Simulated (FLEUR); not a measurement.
# A series of single points on LuAs

System: LuAs (Fm-3m, 2 atoms in the cell).
Method: Kohn-Sham DFT of a periodic cell, PBE, all-electron, no spin polarisation (FLEUR MaX-R8.1 (later development tree)).

The 7 runs differ only in the geometry, by an even scaling of the cell at fixed fractional positions. The structure derives from a Materials Project entry.

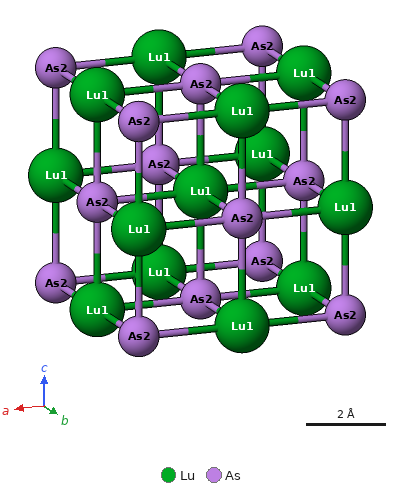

Figure 1. The structure of run 4 (ball-and-stick view of the cell 4 times as large as that of the calculation, set on its symmetry axes, seen at an oblique angle; atoms are numbered from 1 in the order of the input).

## Input of run 4
```
<?xml version="1.0" encoding="UTF-8" standalone="no"?>
<fleurInput fleurInputVersion="0.39">
   <comment>
      LuAs                                                                                                
   </comment>
   <calculationSetup>
      <cutoffs Kmax="4.54" Gmax="14.1" GmaxXC="14.1" numbands="0"/>
      <scfLoop itmax="60" minDistance="0.00001" maxIterBroyd="15" imix="Anderson" alpha="0.05" precondParam="0.0" spinf="2.0" sdNocoIR="T"/>
      <coreElectrons ctail="T" frcor="F" kcrel="0" coretail_lmax="0"/>
      <xcFunctional name="pbe" relativisticCorrections="F"/>
      <magnetism jspins="1"/>
      <soc l_soc="F" theta="0.0" phi="0.0" spav="F"/>
      <expertModes spex="0" secvar="F"/>
      <geometryOptimization l_f="T" forcealpha="1.0" forcemix="BFGS" epsdisp="0.0005" epsforce="0.0002"/>
      <ldaU l_linMix="F" mixParam="0.05" spinf="1.0"/>
   </calculationSetup>
   <cell>
      <bzIntegration valenceElectrons="46.0" mode="hist" fermiSmearingEnergy="0.00183747">
         <kPointListSelection listName="default-1"/>
         <!-- k-points included here -->
         <xi:include xmlns:xi="http://www.w3.org/2001/XInclude" href="kpts.xml"> </xi:include>
      </bzIntegration>
      <!-- symmetry operations included here -->
      <xi:include xmlns:xi="http://www.w3.org/2001/XInclude" href="sym.xml"> </xi:include>
      <bulkLattice scale="1.0">
         <bravaisMatrix>
            <row-1>    0.0000000000000000     5.3634032012038890     5.3634032012038890</row-1>
            <row-2>    5.3634032012038890     0.0000000000000000     5.3634032012038890</row-2>
            <row-3>    5.3634032012038890     5.3634032012038890     0.0000000000000000</row-3>
         </bravaisMatrix>
      </bulkLattice>
   </cell>
   <atomSpecies>
      <species name="Lutetium (Lu)" element="Lu" atomicNumber="71">
         <mtSphere radius="2.66" gridPoints="879" logIncrement="0.015"/>
         <atomicCutoffs lmax="11" lnonsphr="8"/>
         <electronConfig flipSpins="F">
            <coreConfig>(1s1/2) (2s1/2) (2p1/2) (2p3/2) (3s1/2) (3p1/2) (3p3/2) (4s1/2) (3d3/2) (3d5/2) (4p1/2) (4p3/2) (4d3/2) (4d5/2)</coreConfig>
            <valenceConfig>(5s1/2) (5p1/2) (5p3/2) (6s1/2) (4f5/2) (4f7/2) (5d3/2) (5d5/2)</valenceConfig>
            <stateOccupation state="(5d3/2)" spinUp="0.200000" spinDown="0.200000"/>
            <stateOccupation state="(5d5/2)" spinUp="0.300000" spinDown="0.300000"/>
         </electronConfig>
         <energyParameters s="6" p="6" d="5" f="4"/>
         <lo type="SCLO" l="0" n="5" eDeriv="0"/>
         <lo type="SCLO" l="1" n="5" eDeriv="0"/>
         <lo type="SCLO" l="2" n="5" eDeriv="2"/>
         <lo type="SCLO" l="3" n="4" eDeriv="2"/>
      </species>
      <species name="Arsenic (As)" element="As" atomicNumber="33">
         <mtSphere radius="2.16" gridPoints="735" logIncrement="0.017"/>
         <atomicCutoffs lmax="9" lnonsphr="7"/>
         <electronConfig flipSpins="F">
            <coreConfig>(1s1/2) (2s1/2) (2p1/2) (2p3/2) (3s1/2)</coreConfig>
            <valenceConfig>(3p1/2) (3p3/2) (4s1/2) (3d3/2) (3d5/2) (4p1/2) (4p3/2)</valenceConfig>
            <stateOccupation state="(4p1/2)" spinUp="0.500000" spinDown="0.500000"/>
            <stateOccupation state="(4p3/2)" spinUp="1.000000" spinDown="1.000000"/>
         </electronConfig>
         <energyParameters s="4" p="4" d="3" f="4"/>
         <lo type="SCLO" l="1" n="3" eDeriv="0"/>
         <lo type="SCLO" l="1" n="3" eDeriv="1"/>
         <lo type="HELO" l="2" n="4" eDeriv="0"/>
         <lo type="HELO" l="2" n="4" eDeriv="1"/>
         <lo type="SCLO" l="0" n="4" eDeriv="2"/>
         <lo type="SCLO" l="3" n="4" eDeriv="2"/>
      </species>
   </atomSpecies>
   <atomGroups>
      <atomGroup species="Lutetium (Lu)">
         <relPos label="                   1">1.000/2.000 1.000/2.000 1.000/2.000</relPos>
         <force calculate="T" relaxXYZ="TTT"/>
      </atomGroup>
      <atomGroup species="Arsenic (As)">
         <relPos label="                   2">.0000000000 .0000000000 .0000000000</relPos>
         <force calculate="T" relaxXYZ="TTT"/>
      </atomGroup>
   </atomGroups>
   <output dos="F" band="F" slice="F">
      <checks vchk="F" cdinf="F"/>
      <bandDOS minEnergy="-.5*Htr" maxEnergy="0.5*Htr" sigma="0.015" storeEVData="T"/>
      <vacuumDOS vacdos="F" integ="F" star="F" nstars="0" locx1="0.0" locy1="0.0" locx2="0.0" locy2="0.0" nstm="0" tworkf="0.0"/>
      <unfoldingBand unfoldBand="F" supercellX="1" supercellY="1" supercellZ="1"/>
      <plotting iplot="0" polar="F">
         <plot TwoD="T" vec1="  1.0  0.0  0.0" vec2="  0.0  1.0  0.0" vec3="  0.0  0.0  1.0" zero="  0.0  0.0  0.0" file="plot"/>
      </plotting>
      <chargeDensitySlicing numkpt="0" minEigenval="0.0" maxEigenval="0.0" nnne="0" pallst="F"/>
      <specialOutput eonly="F"/>
      <moessbauerParams electricFieldGradient="T" isomerShift="T" coreHyperfine="T" valenceHyperfine="T"/>
      <magneticCircularDichroism mcd="F" energyLo="-10.0" energyUp="0.0"/>
   </output>
  <!-- We include the file relax.xml here to enable relaxations (see documentation) -->
  <xi:include xmlns:xi="http://www.w3.org/2001/XInclude" href="relax.xml"> <xi:fallback/> </xi:include>
</fleurInput>
```

Command:
```bash
inpgen -f crystal.txt -profile fastHighL; fleur_MPI
```

Run 3 has the same physical settings and fractional positions; its lattice vectors (Å) are:
```
   0.000000    2.819142    2.819142
   2.819142    0.000000    2.819142
   2.819142    2.819142    0.000000
```

## Results, with one run withheld

| run | volume per atom (Å³) | free energy per atom, from the lowest run given (meV) |
| --- | --- | --- |
| 1 | 21.491 | 31.32 |
| 2 | 21.948 | 15.37 |
| 3 | 22.405 | ? |
| 4 | 22.863 | 0.25 |
| 5 | 23.320 | 0.00 |
| 6 | 23.777 | 4.06 |
| 7 | 24.234 | 11.96 |

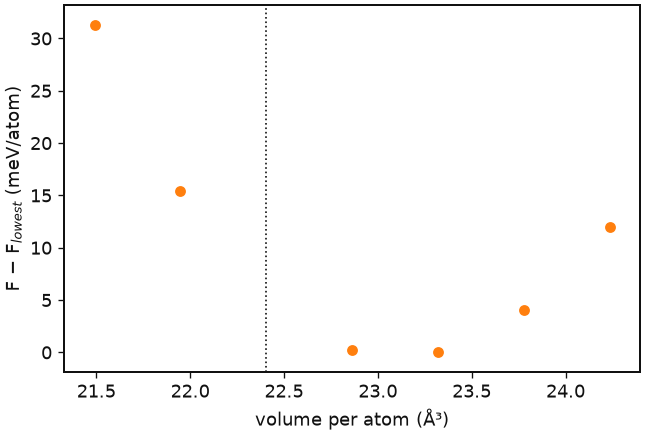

Figure 2. Free energy per atom of the runs given; the dotted line marks run 3.

Fit the runs given and predict run 3.

A cubic polynomial in V^(−2/3) (the Birch–Murnaghan form), fitted to the 6 runs given, misses them by at most 0.01 meV per atom. With x = V^(−2/3) − 0.12399 Å⁻², it reads F = 0.031674 + 1262.2 x + 8.4587e+05 x² + 1.7536e+05 x³ (meV per atom). At run 3 it gives 5.20 meV per atom, and the run itself gives 5.17. The fit has its minimum at 23.113 Å³ per atom, where V d²F/dV² gives 79.1 GPa: the bulk modulus at this level, since symmetry fixes the shape and the positions.

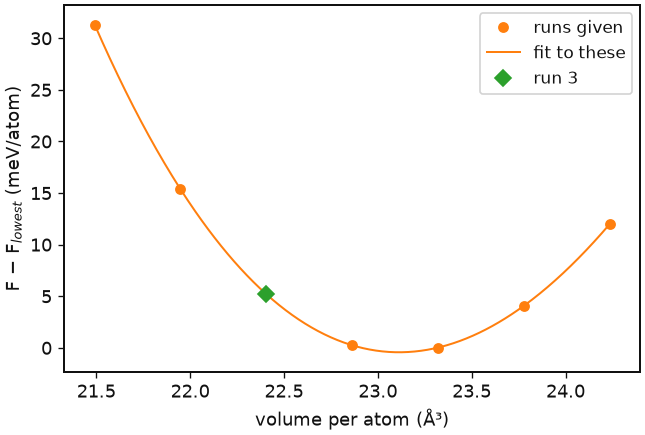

Figure 3. The fit and the withheld run.

## Output (run 3)
```
Welcome to FLEUR        (www.flapw.de)
      MaX-Release 8.1          (www.max-centre.eu)

 ========== k-point set info ==========
 Selected k-point list: default-1
 k-point list type: mesh
 8 x 8 x 8
 Number of k points: 29

 ------------Calculation Setup---------------------------
 Number of MPI-tasks      :            1
 Number of PE/node        :            1
 Number of OMP-threads    :            1
 Most efficient MPI parallelization for:
           1          29
 Additional eigenvalue parallelization possible
 Number of basis functions:          615
 Approximate size of matrices (H+S) per k-point:         0.006 GB
 --------------------------------------------------------

 Iteration:     1   Distance:       8.64208930 me/bohr^3

 Iteration:     2   Distance:       7.59471471 me/bohr^3

 Iteration:     3   Distance:       4.61963976 me/bohr^3

 Iteration:     4   Distance:       2.29988375 me/bohr^3

 Iteration:     5   Distance:       1.89269410 me/bohr^3

 Iteration:     6   Distance:       0.68681797 me/bohr^3

 Iteration:     7   Distance:       0.59248005 me/bohr^3

 Iteration:     8   Distance:       0.14035518 me/bohr^3

 Iteration:     9   Distance:       0.07751018 me/bohr^3

 Iteration:    10   Distance:       0.02932707 me/bohr^3

 Iteration:    11   Distance:       0.00334838 me/bohr^3

 Iteration:    12   Distance:       0.00328119 me/bohr^3

 Iteration:    13   Distance:       0.00071461 me/bohr^3

 Iteration:    14   Distance:       0.00018906 me/bohr^3

 Iteration:    15   Distance:       0.00006833 me/bohr^3

 Iteration:    16   Distance:       0.00005958 me/bohr^3

 Iteration:    17   Distance:       0.00002955 me/bohr^3

 Iteration:    18   Distance:       0.00000700 me/bohr^3

 ********************************************************************
 Run finished successfully
 Stop message:
   all done
 ********************************************************************
```

Wall times with 2 atoms in the input: PBE equation of state (6 runs), 61 to 73 s each; PBE single point, 1.7 min. They ran on one thread of Arm Neoverse V1. The times give a sense of scale, and aren't a controlled comparison. The hosts were shared, so the times are rough.
